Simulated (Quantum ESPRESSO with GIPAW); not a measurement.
# 15N shielding of AlN under strain

GIPAW runs (PBEsol, plane-wave PAW from pslibrary 1.0.0 recipes, cutoffs 55 and 340 Ry, one 8×8×6 mesh for all shielding runs; Quantum ESPRESSO with GIPAW, a patched development version; no spin-orbit coupling, no macroscopic shape term) on AlN, space group P6_3/mmc before straining. The cell below is strained in the basal plane, with the c axis held, and the atoms keep their fractional coordinates.

```xyz
4
Lattice="3.3121 0.0000 0.0000 -1.6561 2.8684 0.0000 0.0000 0.0000 4.1876" Properties=species:S:1:pos:R:3 pbc="T T T"
Al    1.6561    0.9561    1.0469
Al    0.0000    1.9123    3.1407
N     1.6561    0.9561    3.1407
N     0.0000    1.9123    1.0469
```

The cell is a computed entry of the Materials Project; it need not be the form that is stable at ambient conditions.

The bonds are those of N (atom 3; bound to Al5). One row is withheld.

```
strain (%)  mean bond (Å)  σ_iso Al (ppm)  σ_iso N (ppm)  span N (ppm)
        -2         1.9619          501.10         100.71           0.9
      -1.5         1.9677          501.86          98.31           1.9
        -1         1.9734          502.58          95.85           3.0
         0         1.9849          503.91          90.76           5.2
      +0.5         1.9906               ?              ?             ?
        +1         1.9963          505.08          85.44           7.5
        +2         2.0078          506.11          79.90           9.9
```

**Task.** Fit σ_iso of N against strain, judge whether a straight line is enough, and predict the withheld row at +0.5 %.

1. With n = 6: Σx = -1.500, Σy = 550.97, Σx² = 12.2500, Σxy = -199.495.

2. Slope b = (nΣxy − ΣxΣy)/(nΣx² − (Σx)²) = -5.20 ppm per %, intercept a = (Σy − bΣx)/n = 90.53 ppm.

3. Residuals (run less line), in the order of the table: -0.22, -0.02, +0.12, +0.23, +0.11, -0.23 ppm. They bend in one sense; the largest is 1.1 % of the range of σ, so a line serves for most purposes and a parabola takes up the rest: σ = 90.76 − 5.203 x − 0.114 x², with residuals of 0.01 ppm or less.

4. At +0.5 % (inside the fitted range) the line gives 87.93 ppm and the parabola 88.13 ppm.

5. The run gives:

```
strain (%)  mean bond (Å)  σ_iso Al (ppm)  σ_iso N (ppm)  span N (ppm)
      +0.5         1.9906          504.51          88.13           6.4
```

Prediction less run: the line misses by -0.20 ppm, the parabola hits it to the digits shown. By the parabola, a strain of +1 % changes σ of N by -5.32 ppm and one of −1 % by +5.09 ppm; the mean slope is -5.20 ppm per %, or 4.5 ppm for 0.01 Å of mean bond length. The shift moves the opposite way, scaled by the slope of a reference line. Over the table σ of Al goes from 501.10 to 506.11 ppm. Zero strain is the database's lattice, not this functional's rest cell, and neither cutoff nor mesh was tested for the slopes. The omitted shape term, common to all sites, changes with strain too. This build of gipaw.x prints that it is not audited and that its numbers are no references by themselves.

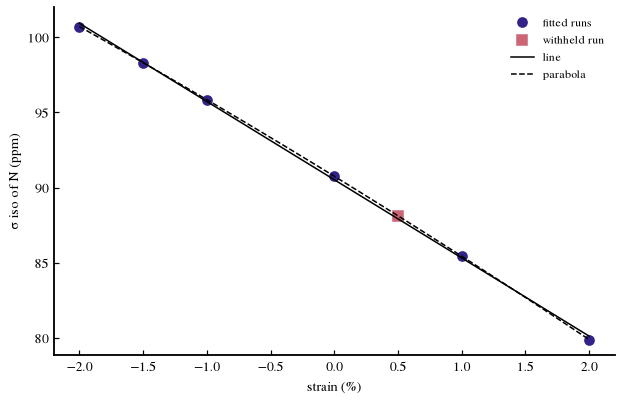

σ_iso of N against strain.

Wall times in the study that this comes from, which may hold more runs than are used here (PBEsol, AlN, 4 atoms, k-mesh 8×8×6, cutoff 55 Ry), all on 4 MPI ranks of Arm Neoverse N1, shared host:

| program | run | runs | wall time |
| --- | --- | --- | --- |
| Quantum ESPRESSO's pw.x | SCF | 7 | 16 to 19 s each |
| Quantum ESPRESSO's gipaw.x | NMR shieldings | 7 | 79 s to 1.7 min each |

Each time is that of one step. Some steps read the files of earlier runs, which need not all be listed here.

[Banner, clock, file and message-heading lines were taken out of the pw.x and gipaw.x logs.]

[Logs are printed without paths, hosts, clocks, repeated set-up lines and the standing remarks that a program may print on its own settings, such as how far it seeks lower states.]

[Hosts, paths, dates, database ids (printed as entryN), source tags and the programs' standing remarks are cut or masked in the printed files.]

[This study's Quantum ESPRESSO runs used a patched development version (8.0dev).]
